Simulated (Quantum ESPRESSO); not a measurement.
# Collinear magnetic orders of MnAu4 with Quantum ESPRESSO, part 2 of 2

Does MnAu4 prefer parallel or opposed moments, or none?

Quantum ESPRESSO 7.5; PBE; plane waves with GBRV 1.5 PBE potentials, no spin-orbit coupling.

So far, absolute magnetization (μB): step 2 (run 1 (ferro +)) 4.52.

**3. Run 2 (antiferro q=(0,0,1/2) +−)**

The cell is doubled to 10 atoms to hold this order. The wavevector q is in fractions of the reciprocal vectors of the crystal's primitive cell, as the cells of these inputs are built from it; moments change sign between cells as cos(2π q·R).

pw.in reads:

```
&CONTROL
  calculation = 'scf'
  prefix = 'pwscf'
  outdir = './tmp'
  pseudo_dir = './pseudo'
  disk_io = 'nowf'
/
&SYSTEM
  ibrav = 0
  celldm(1) = 8
  nat = 10
  ntyp = 3
  ecutwfc = 40
  ecutrho = 280
  nbnd = 74
  occupations = 'smearing'
  smearing = 'fd'
  degauss = 0.00367493
  nspin = 2
  starting_magnetization(1) = 0.2333
  starting_magnetization(2) = -0.2333
  starting_magnetization(3) = 0
/
&ELECTRONS
  conv_thr = 2d-08
  electron_maxstep = 150
  mixing_beta = 0.3
/
ATOMIC_SPECIES
Mn1    54.9380 mn_pbe_v1.5.uspp.F.UPF
Mn2    54.9380 mn_pbe_v1.5.uspp.F.UPF
Au    196.9666 au_pbe_v1.uspp.F.UPF
CELL_PARAMETERS alat
  -0.7713098232084    0.7713098232084    0.4726816080395
   0.7713098232084   -0.7713098232084    0.4726816080395
   1.5426196464168    1.5426196464168   -0.9453632160790
ATOMIC_POSITIONS crystal
Mn1     0.0000000000    0.0000000000    0.0000000000
Mn2     0.0000000000    0.0000000000    0.5000000000
Au      0.6015449600    0.7953882600    0.1984666150
Au      0.6015449600    0.7953882600    0.6984666150
Au      0.7953882600    0.3984550400    0.0969216500
Au      0.7953882600    0.3984550400    0.5969216500
Au      0.2046117400    0.6015449600    0.4030783500
Au      0.2046117400    0.6015449600    0.9030783500
Au      0.3984550400    0.2046117400    0.3015333850
Au      0.3984550400    0.2046117400    0.8015333850
K_POINTS automatic
10 10 5 0 0 0
```

On the command line:

```console
$ OMP_NUM_THREADS=1 mpirun -n 4 pw.x -nk 4 -in pw.in > pw.out
```

Output:

```text
[banner, memory and clock lines left out]
Program PWSCF v.7.5 starts

     Message from routine setup:
     using ibrav=0 with symmetry is DISCOURAGED, use correct ibrav instead

     bravais-lattice index     =            0
     lattice parameter (alat)  =       8.0000  a.u.
     unit-cell volume          =    1151.8247 (a.u.)^3
     number of atoms/cell      =           10
     number of atomic types    =            3
     number of electrons       =       118.00
     number of Kohn-Sham states=           74
     kinetic-energy cutoff     =      40.0000  Ry
     charge density cutoff     =     280.0000  Ry
     scf convergence threshold =      2.0E-08
     mixing beta               =       0.3000
     number of iterations used =            8  plain     mixing
     Exchange-correlation= SLA  PW   PBE  PBE
                           (   1   4   3   4   0   0   0)

     celldm(1)=   8.000000  celldm(2)=   0.000000  celldm(3)=   0.000000
     celldm(4)=   0.000000  celldm(5)=   0.000000  celldm(6)=   0.000000

     crystal axes: (cart. coord. in units of alat)
               a(1) = (  -0.771310   0.771310   0.472682 )
               a(2) = (   0.771310  -0.771310   0.472682 )
               a(3) = (   1.542620   1.542620  -0.945363 )

     reciprocal axes: (cart. coord. in units 2 pi/alat)
               b(1) = (  0.000000  0.648248  1.057794 )
               b(2) = (  0.648248  0.000000  1.057794 )
               b(3) = (  0.324124  0.324124  0.000000 )

     PseudoPot. # 1 for Mn read from file:
     mn_pbe_v1.5.uspp.F.UPF
     Pseudo is Ultrasoft + core correction, Zval = 15.0

     PseudoPot. # 2 for Mn read from file:
     mn_pbe_v1.5.uspp.F.UPF
     Pseudo is Ultrasoft + core correction, Zval = 15.0

     PseudoPot. # 3 for Au read from file:
     au_pbe_v1.uspp.F.UPF
     Pseudo is Ultrasoft + core correction, Zval = 11.0

     atomic species   valence    mass     pseudopotential
     Mn1              15.00    54.93800     Mn( 1.00)
     Mn2              15.00    54.93800     Mn( 1.00)
     Au               11.00   196.96660     Au( 1.00)

     Starting magnetic structure
     atomic species   magnetization
     Mn1             0.233
     Mn2            -0.233
     Au              0.000

      4 Sym. Ops., with inversion, found

   Cartesian axes

     site n.     atom                  positions (alat units)
         1        Mn1    tau(   1) = (   0.0000000   0.0000000   0.0000000  )
         2        Mn2    tau(   2) = (   0.7713098   0.7713098  -0.4726816  )
         3        Au     tau(   3) = (   0.4556717   0.1566453   0.4726816  )
         4        Au     tau(   4) = (   1.2269816   0.9279551  -0.0000000  )
         5        Au     tau(   5) = (  -0.1566453   0.4556717   0.4726816  )
         6        Au     tau(   6) = (   0.6146646   1.2269816   0.0000000  )
         7        Au     tau(   7) = (   0.9279551   0.3156381   0.0000000  )
         8        Au     tau(   8) = (   1.6992649   1.0869479  -0.4726816  )
         9        Au     tau(   9) = (   0.3156381   0.6146646   0.0000000  )
        10        Au     tau(  10) = (   1.0869479   1.3859744  -0.4726816  )

     number of k points=   141  Fermi-Dirac smearing, width (Ry)=  0.0037

     Number of k-points >= 100: set verbosity='high' to print them.

     Dense  grid:    91115 G-vectors     FFT dimensions: (  54,  54, 108)

     Smooth grid:    39351 G-vectors     FFT dimensions: (  40,  40,  80)

     Check: negative core charge=   -0.000009
     Generating pointlists ...
     new r_m :   0.2784 (alat units)  2.2274 (a.u.) for type    1
     new r_m :   0.2784 (alat units)  2.2274 (a.u.) for type    2
     new r_m :   0.2776 (alat units)  2.2206 (a.u.) for type    3

     Initial potential from superposition of free atoms

     starting charge     116.9989, renormalised to     118.0000
     Starting wfcs are   98 randomized atomic wfcs

     Self-consistent Calculation

     iteration #  1     ecut=    40.00 Ry     beta= 0.30
     Davidson diagonalization with overlap
     ethr =  1.00E-02,  avg # of iterations =  2.2

     total energy              =   -1340.93405714 Ry
     estimated scf accuracy    <       4.23859913 Ry

     total magnetization       =    -0.00 Bohr mag/cell
     absolute magnetization    =     6.71 Bohr mag/cell

     iteration #  2     ecut=    40.00 Ry     beta= 0.30
     Davidson diagonalization with overlap
     ethr =  3.59E-03,  avg # of iterations =  2.9

     total energy              =   -1340.77504419 Ry
     estimated scf accuracy    <      17.64023979 Ry

     total magnetization       =    -0.02 Bohr mag/cell
     absolute magnetization    =     3.26 Bohr mag/cell

     [... further iterations left out ...]

     iteration # 14     ecut=    40.00 Ry     beta= 0.30
     Davidson diagonalization with overlap
     ethr =  3.73E-10,  avg # of iterations =  4.0

     negative rho (up, down):  2.820E-04 2.821E-04

     total energy              =   -1342.37654239 Ry
     estimated scf accuracy    <       0.00000005 Ry

     total magnetization       =     0.00 Bohr mag/cell
     absolute magnetization    =     9.05 Bohr mag/cell

     iteration # 15     ecut=    40.00 Ry     beta= 0.30
     Davidson diagonalization with overlap
     ethr =  4.32E-11,  avg # of iterations =  3.4

     negative rho (up, down):  2.819E-04 2.819E-04

     Magnetic moment per site  (integrated on atomic sphere of radius R)
     atom   1 (R=0.278)  charge= 13.6659  magn=  4.0744
     atom   2 (R=0.278)  charge= 13.6659  magn= -4.0744
     atom   3 (R=0.278)  charge=  9.2843  magn=  0.0167
     atom   4 (R=0.278)  charge=  9.2843  magn= -0.0167
     atom   5 (R=0.278)  charge=  9.2854  magn=  0.0406
     atom   6 (R=0.278)  charge=  9.2854  magn= -0.0406
     atom   7 (R=0.278)  charge=  9.2854  magn= -0.0406
     atom   8 (R=0.278)  charge=  9.2854  magn=  0.0406
     atom   9 (R=0.278)  charge=  9.2843  magn= -0.0167
     atom  10 (R=0.278)  charge=  9.2843  magn=  0.0167

     End of self-consistent calculation

     Number of k-points >= 100: set verbosity='high' to print the bands.

     the Fermi energy is    15.0735 ev

!    total energy              =   -1342.37654242 Ry
     estimated scf accuracy    <          7.0E-09 Ry
     smearing contrib. (-TS)   =      -0.00217016 Ry
     internal energy E=F+TS    =   -1342.37437225 Ry

     The total energy is F=E-TS. E is the sum of the following terms:
     one-electron contribution =    -159.19883285 Ry
     hartree contribution      =     200.88685288 Ry
     xc contribution           =    -551.34883792 Ry
     ewald contribution        =    -832.71355436 Ry

     total magnetization       =     0.00 Bohr mag/cell
     absolute magnetization    =     9.05 Bohr mag/cell

     convergence has been achieved in  15 iterations
```

Wall time 18 min (4 MPI ranks of Arm Neoverse V1, shared host); peak memory 2.6 GiB.

Spin moment in the atom's sphere by atom:

```csv
atom,spin moment in the atom's sphere (μB)
Mn1,4.07
Mn2,-4.07
Au3,0.02
Au4,-0.02
Au5,0.04
Au6,-0.04
Au7,-0.04
Au8,0.04
Au9,-0.02
Au10,0.02
```

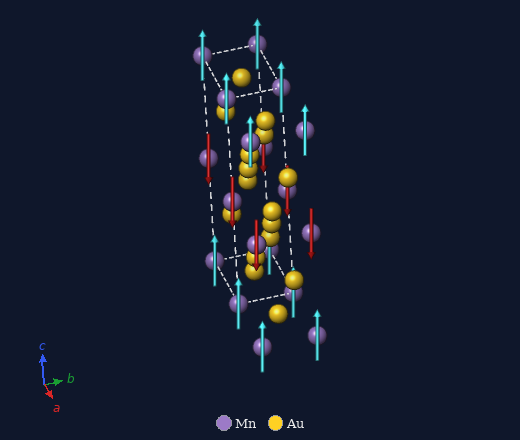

Spin moment in the atom's sphere as arrows, the longest 4.07 μB. Up and down stand for the sign. Arrows give size and sign along the axis of quantisation, drawn up and down the page. The two directions have two colours. 2×1×1 cells are drawn. Some periodic images of atoms are drawn too.

This step gave:

* smearing term TS: 0.02953 eV
* magnetization: 0 μB
* absolute magnetization: 9.046 μB
* final state: antiferromagnetic

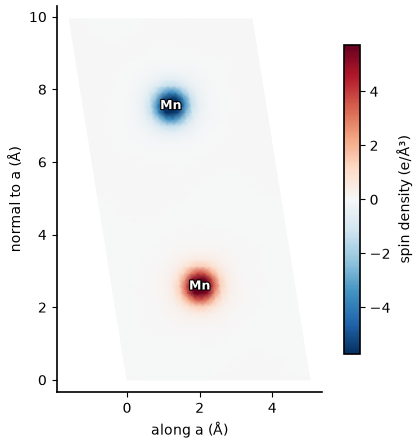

Spin density in the ac plane at fractional y = 0.000, with atoms of Mn within 0.2 Å of it. The map starts off the cell's origin, so that atoms lie inside it.

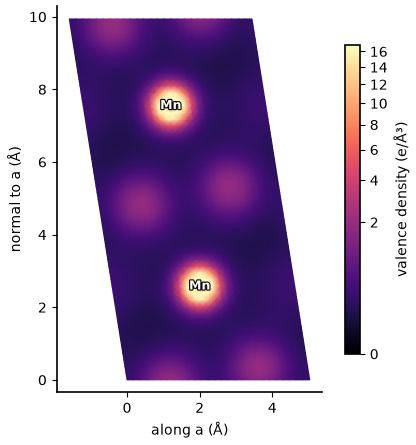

Valence density in the ac plane at fractional y = 0.000, with atoms of Mn within 0.2 Å of it. It is the smooth field of the valence electrons, not physical close to the nuclei. The map starts off the cell's origin, so that atoms lie inside it. The colour scale is stretched toward low values.

**4. Run 3, typed as antiferro q=(1/2,1/2,1/2) +−**

The cell is doubled to 10 atoms to hold this order.

pw.in reads:

```
&CONTROL
  calculation = 'scf'
  prefix = 'pwscf'
  outdir = './tmp'
  pseudo_dir = './pseudo'
  disk_io = 'nowf'
/
&SYSTEM
  ibrav = 0
  celldm(1) = 8
  nat = 10
  ntyp = 3
  ecutwfc = 40
  ecutrho = 280
  nbnd = 74
  occupations = 'smearing'
  smearing = 'fd'
  degauss = 0.00367493
  nspin = 2
  starting_magnetization(1) = 0.2333
  starting_magnetization(2) = -0.2333
  starting_magnetization(3) = 0
/
&ELECTRONS
  conv_thr = 2d-08
  electron_maxstep = 150
  mixing_beta = 0.3
/
ATOMIC_SPECIES
Mn1    54.9380 mn_pbe_v1.5.uspp.F.UPF
Mn2    54.9380 mn_pbe_v1.5.uspp.F.UPF
Au    196.9666 au_pbe_v1.uspp.F.UPF
CELL_PARAMETERS alat
  -1.5426196464168    1.5426196464168    0.9453632160790
   0.0000000000000    0.0000000000000    0.9453632160790
   0.0000000000000    1.5426196464168    0.0000000000000
ATOMIC_POSITIONS crystal
Mn1     0.0000000000    0.0000000000    0.0000000000
Mn2     0.5000000000    0.0000000000    0.0000000000
Au      0.7046117350    0.7953882600    0.3969332300
Au      0.2046117350    0.7953882600    0.3969332300
Au      0.1015449600    0.3984550400    0.1938433000
Au      0.6015449600    0.3984550400    0.1938433000
Au      0.3984550400    0.6015449600    0.8061567000
Au      0.8984550400    0.6015449600    0.8061567000
Au      0.7953882650    0.2046117400    0.6030667700
Au      0.2953882650    0.2046117400    0.6030667700
K_POINTS automatic
5 10 10 0 0 0
```

Output:

```text
     [... lines left out ...]
Program PWSCF v.7.5 starts
     [... lines left out ...]
     number of atoms/cell      =           10
     [... lines left out ...]
     number of electrons       =       118.00
     number of Kohn-Sham states=           74
     kinetic-energy cutoff     =      40.0000  Ry
     charge density cutoff     =     280.0000  Ry
     scf convergence threshold =      2.0E-08
     [... lines left out ...]
      8 Sym. Ops., with inversion, found
     [... lines left out ...]
     number of k points=    81  Fermi-Dirac smearing, width (Ry)=  0.0037
     [... lines left out ...]
     iteration # 15     ecut=    40.00 Ry     beta= 0.30
     [... lines left out ...]
     Magnetic moment per site  (integrated on atomic sphere of radius R)
     atom   1 (R=0.278)  charge= 13.6643  magn=  4.0921
     atom   2 (R=0.278)  charge= 13.6643  magn= -4.0920
     atom   3 (R=0.278)  charge=  9.2854  magn=  0.0169
     atom   4 (R=0.278)  charge=  9.2854  magn= -0.0169
     atom   5 (R=0.278)  charge=  9.2855  magn=  0.0169
     atom   6 (R=0.278)  charge=  9.2855  magn= -0.0169
     atom   7 (R=0.278)  charge=  9.2855  magn= -0.0169
     atom   8 (R=0.278)  charge=  9.2855  magn=  0.0169
     atom   9 (R=0.278)  charge=  9.2854  magn= -0.0169
     atom  10 (R=0.278)  charge=  9.2854  magn=  0.0169
     [... lines left out ...]
     the Fermi energy is    15.0727 ev
!    total energy              =   -1342.37450582 Ry
     estimated scf accuracy    <       0.00000001 Ry
     smearing contrib. (-TS)   =      -0.00205829 Ry
     [... lines left out ...]
     total magnetization       =     0.00 Bohr mag/cell
     absolute magnetization    =     9.02 Bohr mag/cell
     convergence has been achieved in  15 iterations
```

Wall time 11 min (4 MPI ranks); peak memory 1.7 GiB; 43 min of CPU time.

Spin moment in the atom's sphere by atom:

```csv
atom,spin moment in the atom's sphere (μB)
Mn1,4.09
Mn2,-4.09
Au3,0.02
Au4,-0.02
Au5,0.02
Au6,-0.02
Au7,-0.02
Au8,0.02
Au9,-0.02
Au10,0.02
```

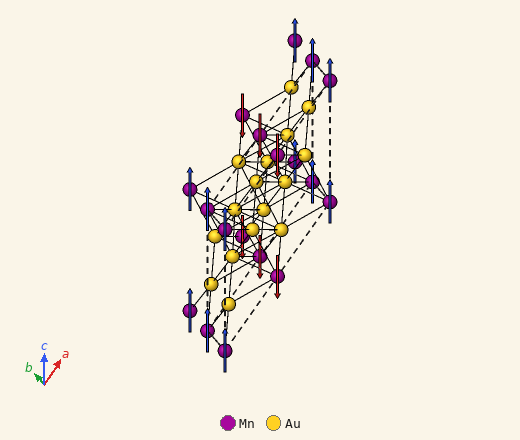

Spin moment in the atom's sphere as arrows, the longest 4.09 μB. Up and down stand for the sign. Arrows give size and sign along the axis of quantisation, drawn up and down the page. The two directions have two colours. 1×2×1 cells are drawn. Some periodic images of atoms are drawn too.

Numbers from this step:

```
smearing term TS       : 0.02800 eV
magnetization          : 0 μB
absolute magnetization : 9.022 μB
final state            : antiferromagnetic
```

**5. Start 4: antiferro q=(0,1/2,0) +−**

This order needs a doubled cell of 10 atoms.

pw.in reads:

```
&CONTROL
  calculation = 'scf'
  prefix = 'pwscf'
  outdir = './tmp'
  pseudo_dir = './pseudo'
  disk_io = 'nowf'
/
&SYSTEM
  ibrav = 0
  celldm(1) = 8
  nat = 10
  ntyp = 3
  ecutwfc = 40
  ecutrho = 280
  nbnd = 74
  occupations = 'smearing'
  smearing = 'fd'
  degauss = 0.00367493
  nspin = 2
  starting_magnetization(1) = 0.2333
  starting_magnetization(2) = -0.2333
  starting_magnetization(3) = 0
/
&ELECTRONS
  conv_thr = 2d-08
  electron_maxstep = 150
  mixing_beta = 0.3
/
ATOMIC_SPECIES
Mn1    54.9380 mn_pbe_v1.5.uspp.F.UPF
Mn2    54.9380 mn_pbe_v1.5.uspp.F.UPF
Au    196.9666 au_pbe_v1.uspp.F.UPF
CELL_PARAMETERS alat
  -0.7713098232084    0.7713098232084    0.4726816080395
   1.5426196464168   -1.5426196464168    0.9453632160790
   0.7713098232084    0.7713098232084   -0.4726816080395
ATOMIC_POSITIONS crystal
Mn1     0.0000000000    0.0000000000    0.0000000000
Mn2     0.0000000000    0.5000000000    0.0000000000
Au      0.6015449600    0.3976941300    0.3969332300
Au      0.6015449600    0.8976941300    0.3969332300
Au      0.7953882600    0.1992275200    0.1938433000
Au      0.7953882600    0.6992275200    0.1938433000
Au      0.2046117400    0.3007724800    0.8061567000
Au      0.2046117400    0.8007724800    0.8061567000
Au      0.3984550400    0.1023058700    0.6030667700
Au      0.3984550400    0.6023058700    0.6030667700
K_POINTS automatic
10 5 10 0 0 0
```

Output:

```text
     [... lines left out ...]
Program PWSCF v.7.5 starts
     [... lines left out ...]
     number of atoms/cell      =           10
     [... lines left out ...]
     number of electrons       =       118.00
     number of Kohn-Sham states=           74
     kinetic-energy cutoff     =      40.0000  Ry
     charge density cutoff     =     280.0000  Ry
     scf convergence threshold =      2.0E-08
     [... lines left out ...]
      2 Sym. Ops., with inversion, found
     [... lines left out ...]
     number of k points=   252  Fermi-Dirac smearing, width (Ry)=  0.0037
     [... lines left out ...]
     iteration # 15     ecut=    40.00 Ry     beta= 0.30
     [... lines left out ...]
     Magnetic moment per site  (integrated on atomic sphere of radius R)
     atom   1 (R=0.278)  charge= 13.6674  magn=  4.0795
     atom   2 (R=0.278)  charge= 13.6673  magn= -4.0796
     atom   3 (R=0.278)  charge=  9.2854  magn= -0.0139
     atom   4 (R=0.278)  charge=  9.2854  magn=  0.0139
     atom   5 (R=0.278)  charge=  9.2851  magn=  0.0060
     atom   6 (R=0.278)  charge=  9.2851  magn= -0.0060
     atom   7 (R=0.278)  charge=  9.2851  magn= -0.0060
     atom   8 (R=0.278)  charge=  9.2851  magn=  0.0060
     atom   9 (R=0.278)  charge=  9.2854  magn=  0.0139
     atom  10 (R=0.278)  charge=  9.2854  magn= -0.0139
     [... lines left out ...]
     the Fermi energy is    15.0335 ev
!    total energy              =   -1342.37616266 Ry
     estimated scf accuracy    <       0.00000001 Ry
     smearing contrib. (-TS)   =      -0.00220160 Ry
     [... lines left out ...]
     total magnetization       =    -0.00 Bohr mag/cell
     absolute magnetization    =     8.95 Bohr mag/cell
     convergence has been achieved in  15 iterations
```

It took 32 min on 4 MPI ranks; peak memory 3.8 GiB; 2.1 h of CPU time.

Numbers from this step:

```yaml
smearing_term_ts: 0.02995 eV
magnetization: 0 μB
absolute_magnetization: 8.954 μB
final_state: antiferromagnetic
largest_moment: 4.080 μB
```

**6. Start 5: no spin polarisation**

pw.in reads:

```
&CONTROL
  calculation = 'scf'
  prefix = 'pwscf'
  outdir = './tmp'
  pseudo_dir = './pseudo'
  disk_io = 'nowf'
/
&SYSTEM
  ibrav = 0
  celldm(1) = 8
  nat = 5
  ntyp = 2
  ecutwfc = 40
  ecutrho = 280
  nbnd = 39
  occupations = 'smearing'
  smearing = 'fd'
  degauss = 0.00367493
/
&ELECTRONS
  conv_thr = 1d-08
  electron_maxstep = 150
  mixing_beta = 0.3
/
ATOMIC_SPECIES
Mn     54.9380 mn_pbe_v1.5.uspp.F.UPF
Au    196.9666 au_pbe_v1.uspp.F.UPF
CELL_PARAMETERS alat
  -0.7713098232084    0.7713098232084    0.4726816080395
   0.7713098232084   -0.7713098232084    0.4726816080395
   0.7713098232084    0.7713098232084   -0.4726816080395
ATOMIC_POSITIONS crystal
Mn      0.0000000000    0.0000000000    0.0000000000
Au      0.6015449600    0.7953882600    0.3969332300
Au      0.7953882600    0.3984550400    0.1938433000
Au      0.2046117400    0.6015449600    0.8061567000
Au      0.3984550400    0.2046117400    0.6030667700
K_POINTS automatic
10 10 10 0 0 0
```

Output:

```text
     [... lines left out ...]
Program PWSCF v.7.5 starts
     [... lines left out ...]
     number of atoms/cell      =            5
     [... lines left out ...]
     number of electrons       =        59.00
     number of Kohn-Sham states=           39
     kinetic-energy cutoff     =      40.0000  Ry
     charge density cutoff     =     280.0000  Ry
     scf convergence threshold =      1.0E-08
     [... lines left out ...]
      8 Sym. Ops., with inversion, found
     [... lines left out ...]
     number of k points=   144  Fermi-Dirac smearing, width (Ry)=  0.0037
     [... lines left out ...]
     iteration # 15     ecut=    40.00 Ry     beta= 0.30
     [... lines left out ...]
     the Fermi energy is    14.8155 ev
!    total energy              =    -671.03233519 Ry
     estimated scf accuracy    <          6.5E-09 Ry
     smearing contrib. (-TS)   =      -0.00761097 Ry
     [... lines left out ...]
     convergence has been achieved in  15 iterations
```

It took 1.9 min on 4 MPI ranks; peak memory 0.86 GiB.

This step gave:

```yaml
smearing_term_ts: 0.1036 eV
final_state: non-magnetic (no spin polarisation)
```

**7. Ranking**

An order is kept where moments of 0.15 μB or more survive with the typed signs; meshes match where a doubled cell samples the same k points as the first cell.

Orders:

```csv
start,final state,typed order kept,energy over the lowest (meV a seeded atom),largest site moment (μB),net moment (μB a cell of the first run),mesh matched,CPU time (s)
ferro +,ferromagnetic,yes,0,4.035,4.158,yes,953
"antiferro q=(0,0,1/2) +-",antiferromagnetic,yes,77.53,4.074,0,yes,4313
"antiferro q=(1/2,1/2,1/2) +-",antiferromagnetic,yes,91.38,4.092,0,yes,2597
"antiferro q=(0,1/2,0) +-",antiferromagnetic,yes,80.11,4.08,0,yes,7658
no spin polarisation,non-magnetic,-,2199,0,0,yes,448.7
```

**8. Summary of results**

```json
{"lowest state found": "ferromagnetic (from ferro +)", "largest site moment": "4.03 μB", "next state with moments": "antiferromagnetic, 77.5 meV a seeded atom higher", "state without moments": "2199 meV a seeded atom higher"}
```

**Reading.** Forming the moments gains more than four times the spread of the orders, as local moments do. This is the lowest of 5 collinear or spinless starts, no proof of the ground state.

[Logs and program files are shortened in this print: banners, set-up blocks, solver, clock and traceback lines can be left out without a mark of their own.]

[Logs are printed without paths, hosts, clocks, repeated set-up lines and the standing remarks that a program may print on its own settings, such as how far it seeks lower states.]

[Hosts, paths, dates, database ids (printed as entryN), source tags and the programs' standing remarks are cut or masked in the printed files.]

[Where a cell is said to come from a database of computed structures, the database is the Materials Project.]
